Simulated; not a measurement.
# CsAsF6 (R-3): the host for defect calculations, part 3 of 3

Aim: the runs on the perfect crystal CsAsF6 (R-3) that a defect calculation needs first.

Plane-wave PAW DFT, PBEsol; relaxation of the host's cell and atoms; PAW set soft_1 (the session's first sound run).

So far. Step 3 (Dielectric tensors of the host): The principal values of the electronic dielectric tensor are 2.03, 2.03 and 2.07. The principal values of the static dielectric tensor are 5.39, 5.47 and 5.47.

### Step 7. Defect free supercell relaxed from displaced atoms

This step: plane-wave PAW DFT, PBEsol; relaxation of the defect-free supercell from random displacements, a test of the host's stability; PAW set soft_1.

File pristine.rattled/input.yaml:

```yaml
crystal:
  lattice:
    - [7.8331710108, 0.0, 0.0]
    - [-3.9165855054, 6.7837250876, 0.0]
    - [0.0, 0.0, 7.9170919673]
  atoms:
    - { symbol: Cs, position: [0.0, 0.0, 0.5] }
    - { symbol: Cs, position: [0.3333333333, 0.6666666667, 0.1666666667] }
    - { symbol: Cs, position: [0.6666666667, 0.3333333333, 0.8333333333] }
    - { symbol: As, position: [0.0, 0.0, 0.0] }
    - { symbol: As, position: [0.3333333333, 0.6666666667, 0.6666666667] }
    - { symbol: As, position: [0.6666666667, 0.3333333333, 0.3333333333] }
    - { symbol: F, position: [0.0700289172, 0.2065050291, 0.1289441416] }
    - { symbol: F, position: [0.4033622506, 0.8731716957, 0.7956108082] }
    - { symbol: F, position: [0.7366955839, 0.5398383624, 0.4622774749] }
    - { symbol: F, position: [0.1364761118, 0.9299710828, 0.1289441416] }
    - { symbol: F, position: [0.4698094452, 0.5966377494, 0.7956108082] }
    - { symbol: F, position: [0.8031427785, 0.2633044161, 0.4622774749] }
    - { symbol: F, position: [0.2065050291, 0.1364761118, 0.8710558584] }
    - { symbol: F, position: [0.5398383624, 0.8031427785, 0.5377225251] }
    - { symbol: F, position: [0.8731716957, 0.4698094452, 0.2043891918] }
    - { symbol: F, position: [0.1968572215, 0.7366955839, 0.5377225251] }
    - { symbol: F, position: [0.5301905548, 0.4033622506, 0.2043891918] }
    - { symbol: F, position: [0.8635238882, 0.0700289172, 0.8710558584] }
    - { symbol: F, position: [0.2633044161, 0.4601616376, 0.5377225251] }
    - { symbol: F, position: [0.5966377494, 0.1268283043, 0.2043891918] }
    - { symbol: F, position: [0.9299710828, 0.7934949709, 0.8710558584] }
    - { symbol: F, position: [0.1268283043, 0.5301905548, 0.7956108082] }
    - { symbol: F, position: [0.4601616376, 0.1968572215, 0.4622774749] }
    - { symbol: F, position: [0.7934949709, 0.8635238882, 0.1289441416] }
basis:
  ecutwfc: 420
  xc_grid: 2
hamiltonian:
  xc: pbesol
  pseudopotentials: { kind: paw, paw: { folder: soft_1 }, xc_functional: pbe }
kpoints:
  mp_grid: { grid: [1, 1, 1], shift: [0.25, 0.25, 0.25] }
scf:
  occupations: { method: fermi_dirac, width: 0.01 }
  max_iter: 80
output:
  forces: true
relax:
  f_tol: 0.01
  max_steps: 120
  random_displacement: { amplitude: 0.08, seed: 2764 }
checkpoint:
  write: "../pristine.rattled.run"
  compress: false
  write_wavefunctions: false
  write_every: 100000
```

The run is started by

```bash
$ dft run input.yaml --threads 8 --pin off --max-ram 15073MiB --backend cpu --events-out ev --progress --plain --runs-dir out
```

Numbers of over 12 decimals in the logs are rounded to 6 here.

The log of the run:

```text
[...]
Crystal: 24 atoms, lattice volume = 420.699 Å³
Basis set: ecut = 420 eV, 8229 PW (Γ), exchange–correlation on 108×108×108 points (8 copies of the dense FFT grid, shifted against one another)
Bands: 123, of which v1, the nominal top of the filled ones, is band 99 counted from 1 (98 counted from 0)
Symmetry: 1 space group operations
k-points: 1
[...]
SCF iter   1: F=—  HF=-45622.903628 eV  |F-HF|=—  |Δ(HF+E_count)|=         —  Δρ=8.33e-2  dr2=2.15e1  ethr=3.10e-3  ⟨swp⟩=6.0  Hψ=486  notcnv=0  defer=12
[...]
SCF iter  10: F=-45613.332717 eV  HF=-45613.332715 eV  |F-HF|=2.00e-6  |Δ(HF+E_count)|=   4.17e-7  Δρ=1.74e-5  dr2=1.07e-6  ethr=1.26e-9  ⟨swp⟩=3.0  Hψ=509  notcnv=0
SCF 1 converged in 10 iterations: F = -45613.332717 eV  dr2 = 1.07e-6
[...]
relax step   1: F+E_penalty+E_count = -45613.33271737 eV  Δ(F+E_penalty+E_count) = +0.000e0 eV  max|allowed force component| = 3.258e0 eV/Å  Δτ_max = 0.0000 Å  (10 SCF iters, dr2 threshold 2.50e-6 eV, accepted)
[...]
relax step   2: F+E_penalty+E_count = -45613.96787132 eV  Δ(F+E_penalty+E_count) = -6.352e-1 eV  max|allowed force component| = 1.813e0 eV/Å  Δτ_max = 0.1929 Å  (7 SCF iters, dr2 threshold 1.00e-4 eV, accepted)
relax step   3: F+E_penalty+E_count = -45614.24645129 eV  Δ(F+E_penalty+E_count) = -2.786e-1 eV  max|allowed force component| = 2.860e-2 eV/Å  Δτ_max = 0.1691 Å  (6 SCF iters, dr2 threshold 1.00e-4 eV, accepted)
relax step   4: F+E_penalty+E_count = -45614.24646646 eV  Δ(F+E_penalty+E_count) = -1.517e-5 eV  max|allowed force component| = 2.709e-2 eV/Å  Δτ_max = 0.0000 Å  (5 SCF iters, accepted)
relax step   5: F+E_penalty+E_count = -45614.25026529 eV  Δ(F+E_penalty+E_count) = -3.799e-3 eV  max|allowed force component| = 7.222e-3 eV/Å  Δτ_max = 0.0513 Å  (8 SCF iters, accepted)
SCF iter   1: F=—  HF=-45614.251401 eV  |F-HF|=—  |Δ(HF+E_count)|=         —  Δρ=3.21e-3  dr2=8.55e-3  ethr=4.01e-5  ⟨swp⟩=4.0  Hψ=281  notcnv=0  defer=19
[...]
SCF iter   7: F=-45614.250681 eV  HF=-45614.250681 eV  |F-HF|=2.21e-8  |Δ(HF+E_count)|=   3.47e-8  Δρ=2.48e-6  dr2=2.83e-8  ethr=5.05e-11  ⟨swp⟩=4.0  Hψ=384  notcnv=0
SCF 6 converged in 7 iterations: F = -45614.250681 eV  dr2 = 2.83e-8
relax step   6: F+E_penalty+E_count = -45614.25068127 eV  Δ(F+E_penalty+E_count) = -4.160e-4 eV  max|allowed force component| = 4.423e-3 eV/Å  Δτ_max = 0.0293 Å  (7 SCF iters, accepted)
SCF converged after 7 iterations
Free energy (F): -45614.250681 eV
[...]
Internal energy: -45614.250681 eV  (E = F + TS)
E sigma→0 (E₀):  -45614.250681 eV
Fermi energy:    3.027151 eV
[...]
--- Forces (eV/Å), atoms counted from 1 ---
  atom   1  Cs     0.00033354     0.00038108     0.00001811
  atom   2  Cs    -0.00020279     0.00041503     0.00030208
  atom   3  Cs     0.00034755    -0.00003694     0.00007858
  atom   4  As     0.00313805     0.00014779    -0.00442339
  atom   5  As    -0.00046346     0.00077882     0.00254482
  atom   6  As    -0.00241077    -0.00149829     0.00118298
  atom   7  F      0.00067816    -0.00035527     0.00230131
  atom   8  F      0.00084692    -0.00262237     0.00045300
  atom   9  F      0.00233201     0.00208675    -0.00009330
  atom  10  F     -0.00102434     0.00008234    -0.00076467
  atom  11  F      0.00005384     0.00128735    -0.00020801
  atom  12  F     -0.00245847    -0.00090216     0.00008878
  atom  13  F     -0.00249590    -0.00248779     0.00303624
  atom  14  F     -0.00136940    -0.00080728     0.00093080
  atom  15  F     -0.00030638     0.00043275     0.00070000
  atom  16  F      0.00008725    -0.00046874    -0.00145231
  atom  17  F     -0.00000642    -0.00202127     0.00244530
  atom  18  F      0.00041805    -0.00023267     0.00126621
  atom  19  F      0.00011621     0.00030397    -0.00004727
  atom  20  F      0.00114910     0.00019790    -0.00185922
  atom  21  F     -0.00081863     0.00181902    -0.00118362
  atom  22  F      0.00043050     0.00306727    -0.00158797
  atom  23  F      0.00142237     0.00037487    -0.00245983
  atom  24  F      0.00021002     0.00002681    -0.00128097
  max |Σ_I F_I| component: 3.10e-5 eV/Å
--- Relaxed structure (6 steps of the walk, 6 accepted, 0 SCFs on fresh bases) ---
  F+E_penalty+E_count = -45614.25068127 eV   max|allowed force component| = 4.423e-3 eV/Å
  atoms:
    - { symbol: Cs, position: [-0.000833, -0.001117, 0.500671] }
    - { symbol: Cs, position: [0.332634, 0.665656, 0.167095] }
    - { symbol: Cs, position: [0.665772, 0.331931, 0.833905] }
    - { symbol: As, position: [-0.000766, -0.001117, 0.000705] }
    - { symbol: As, position: [0.332456, 0.665297, 0.667096] }
    - { symbol: As, position: [0.665995, 0.332429, 0.333907] }
    - { symbol: F, position: [0.073708, 0.207872, 0.127419] }
    - { symbol: F, position: [0.406823, 0.873557, 0.794821] }
    - { symbol: F, position: [0.740311, 0.540865, 0.461333] }
    - { symbol: F, position: [0.131439, 0.925547, 0.131783] }
    - { symbol: F, position: [0.464317, 0.591050, 0.797638] }
    - { symbol: F, position: [0.797886, 0.258432, 0.464694] }
    - { symbol: F, position: [0.206980, 0.129531, 0.871704] }
    - { symbol: F, position: [0.540437, 0.796651, 0.538543] }
    - { symbol: F, position: [0.873966, 0.463423, 0.205287] }
    - { symbol: F, position: [0.200582, 0.739573, 0.536615] }
    - { symbol: F, position: [0.534252, 0.406520, 0.203025] }
    - { symbol: F, position: [0.867044, 0.072212, 0.869594] }
    - { symbol: F, position: [0.258094, 0.457099, 0.539328] }
    - { symbol: F, position: [0.591487, 0.123888, 0.206566] }
    - { symbol: F, position: [0.924759, 0.789884, 0.873977] }
    - { symbol: F, position: [0.124500, 0.533890, 0.795673] }
    - { symbol: F, position: [0.458021, 0.201413, 0.462553] }
    - { symbol: F, position: [0.791510, 0.868268, 0.129689] }
```

Wall time 5.2 s (8 threads of Intel Xeon 6975P-C (Granite Rapids), shared host); peak memory 0.77 GiB.

The steps of the relaxation:

| step | energy less that of the first step (eV) | largest force component (eV/Å) |
| --- | --- | --- |
| 1 | 0.0000 | 3.2579 |
| 2 | -0.6352 | 1.8126 |
| 3 | -0.9137 | 0.0286 |
| 4 | -0.9137 | 0.0271 |
| 5 | -0.9175 | 0.0072 |
| 6 | -0.9180 | 0.0044 |

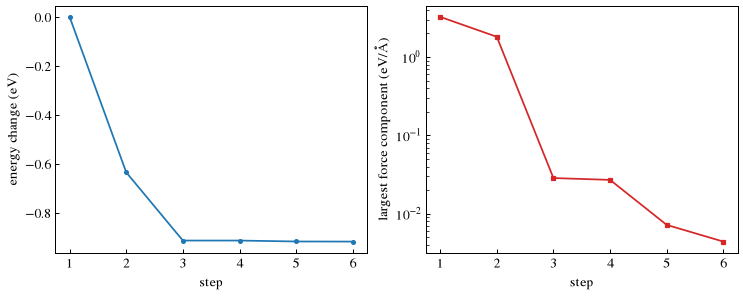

Energy and largest force along the relaxation.

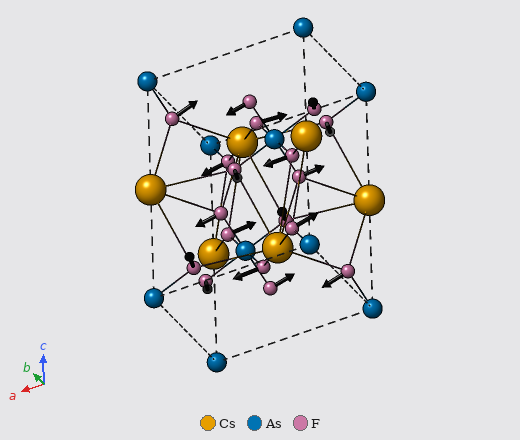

Displacements in the relaxation from the typed sites, exaggerated, the mean shift taken out; the longest in the cell stands for 0.05 Å. Bonds to atoms that aren't drawn are left out. Some periodic images of atoms are drawn too.

The atoms that moved most (Å, from the sites as typed, ahead of the random displacement, the mean shift of all atoms taken out):

| atom | dx | dy | dz | length |
| --- | --- | --- | --- | --- |
| F24 | -0.032 | 0.040 | 0.001 | 0.051 |
| F13 | 0.033 | -0.039 | 0.001 | 0.051 |
| F23 | -0.033 | 0.039 | -0.002 | 0.051 |
| F15 | 0.033 | -0.036 | 0.003 | 0.049 |
| F14 | 0.032 | -0.036 | 0.002 | 0.048 |
| F22 | -0.031 | 0.033 | -0.004 | 0.045 |
| F17 | 0.021 | 0.029 | -0.015 | 0.039 |
| F11 | -0.020 | -0.030 | 0.012 | 0.038 |

The relaxed structure:

```xyz
24
Lattice="7.8332 0.0000 0.0000 -3.9166 6.7837 0.0000 0.0000 0.0000 7.9171" Properties=species:S:1:pos:R:3 pbc="T T T"
Cs   -0.0022   -0.0076    3.9639
Cs   -0.0015    4.5156    1.3229
Cs    3.9151    2.2517    6.6021
As   -0.0016   -0.0076    0.0056
As   -0.0015    4.5132    5.2815
As    3.9149    2.2551    2.6436
F    -0.2368    1.4101    1.0088
F    -0.2346    5.9260    6.2927
F     3.6806    3.6691    3.6524
F    -2.5954    6.2787    1.0433
F     1.3222    4.0095    6.3150
F     5.2378    1.7531    3.6790
F     1.1140    0.8787    6.9014
F     1.1132    5.4043    4.2637
F     5.0309    3.1437    1.6253
F    -1.3254    5.0171    4.2484
F     2.5927    2.7577    1.6074
F     6.5089    0.4899    6.8847
F     0.2314    3.1008    4.2699
F     4.1480    0.8404    1.6354
F     4.1501    5.3584    6.9194
F    -1.1158    3.6218    6.2994
F     2.7989    1.3663    3.6621
F     2.7994    5.8901    1.0268
```

The relaxation ends 38 meV an atom lower than the displaced start, with a largest force component of 0.0044 eV/Å.

### Step 8. Results

```yaml
primitive_cell_vectors_lengths: 5.236, 5.236, 5.236 Å
electronic_dielectric_constant: principal values (2.03, 2.03, 2.07)
static_dielectric_constant: principal values (5.39, 5.47, 5.47)
gap_on_the_k_mesh_of_the_response_run_pbesol: 5.55 eV
supercell_relaxed_in_its_symmetry_less_the_displaced_and_relaxed_one: 0.000 eV
energy_an_atom_at_one_point_at_less_that_on_the_dense_mesh: -0.002 eV
```

**Reading.** Step 7: The energy fell by 0.918 eV from the randomly displaced start; against the sites as typed, F24 ends farthest off, by 0.05 Å, once the mean shift is taken out. The displaced cell ends within 0.01 eV of the symmetric one relaxed in its symmetry, so no lower structure shows in this supercell. The k-mesh can miss the band edges, so this gap is an upper bound at this level. All at zero temperature.

[Logs are printed without paths, hosts, clocks, repeated set-up lines and the standing remarks that a program may print on its own settings, such as how far it seeks lower states.]

[Hosts, paths, dates, database ids (printed as entryN), source tags and the programs' standing remarks are cut or masked in the printed files.]

[Runs of the host that timed out are not shown.]

[For some hosts the program warned that the k-mesh of the response run may be too coarse for force constants and the static dielectric constant; such warnings are not always shown.]
